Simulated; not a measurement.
SnAs

The calculation's input:

```
crystal:
  lattice:
    - [0.0, 2.8405, 2.8405]
    - [2.8405, 0.0, 2.8405]
    - [2.8405, 2.8405, 0.0]
  atoms:
    - { symbol: Sn, position: [0.0, 0.0, 0.0] }
    - { symbol: As, position: [0.5, 0.5, 0.5] }
hamiltonian:
  xc: r2scan
  pseudopotentials: { kind: nc_fr, accuracy: standard }
magnetization:
  noncollinear: true
  spin_orbit: true
kpoints:
  mp_grid: { grid: [8, 8, 8] }
scf:
  occupations: { method: fermi_dirac, width: 0.1 }
output:
  forces: true
  stress: true
  eigenvalues: true
  bader: false
  populations: intrinsic
  write_density: true
  write_potential: true
  elf: true
  volumetric_format: npy
```

Launched as:

```sh
dft run input.yaml --threads 1 --pin off --max-ram 2560MiB --backend cpu --events-out ev --progress --plain --runs-dir out
```

Below, planes, directions and counts refer to the conventional cell (a = 5.68 Å, b = 5.68 Å, c = 5.68 Å, α = 90.00°, β = 90.00°, γ = 90.00°).

Space group Fm-3m; computed pressure about 2 GPa in this cell.

All numbers below come from an electronic-structure code, Kohn-Sham DFT of a periodic cell, r2SCAN, spin-orbit coupling, PseudoDojo standard.

What can the converged electron localisation function tell about the bonding?

Sn–As (2.84 Å): the ELF peaks at about 0.70 in the valence shell of As, 1.1 Å from its nucleus, and is about 0.55 at the midpoint.

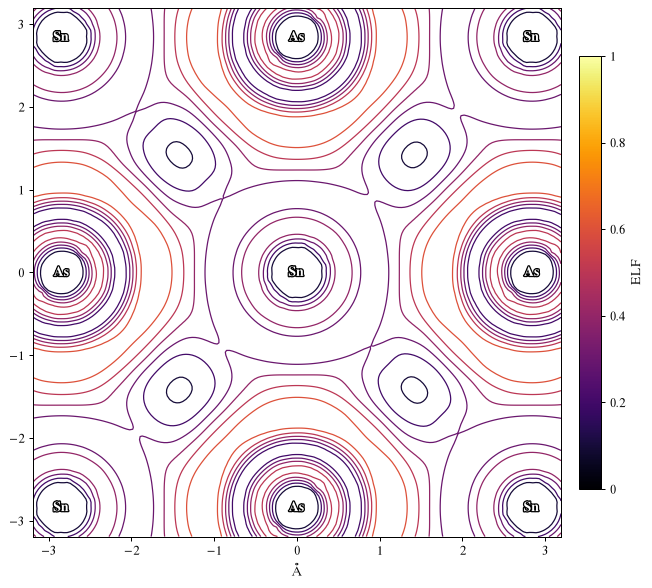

Computed electron localisation function on the (100) plane of the conventional cell. 

Cost: the run behind this (2 atoms in its input) took 52 s of wall time on one thread of AMD EPYC 7B13 (Zen 3), with a peak memory of 0.94 GiB. The host was shared, so the time is rough. The program was a development build.
